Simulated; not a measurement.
# Atoms in LiC₁₂

LiC₁₂ in the hexagonal space group P6/mmm, a = 4.258 Å and c = 6.851 Å. Cell and atoms were relaxed with LDA.

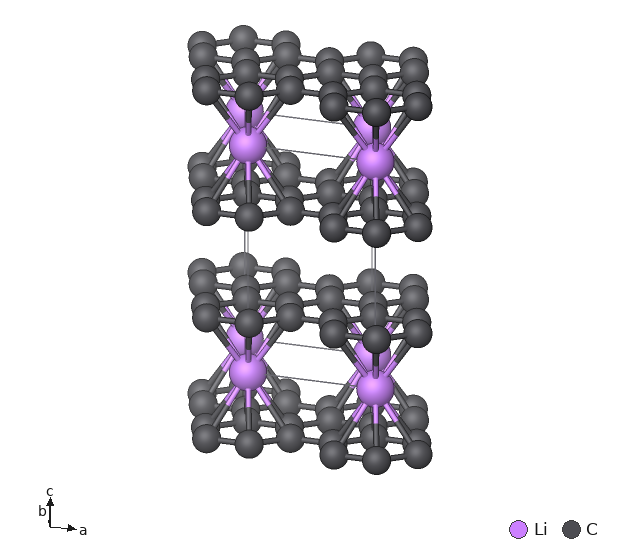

Atoms beyond the cell are drawn where they complete the neighbours of those inside.

**How many C atoms surround each Li, and how far away?** Twelve C, 2.31 Å away.

**And seen from C: to which atoms is it bound?** To three C and one Li.

The run says nothing on whether this crystal structure is the stable one.

The run (cell relaxation, LDA, LiC12, 13 atoms, k-mesh 10×10×6, cutoff 420 eV) took 77 s on 1 thread of Intel Xeon Platinum 8259CL at 2.50GHz (Skylake/Cascade Lake), shared host.
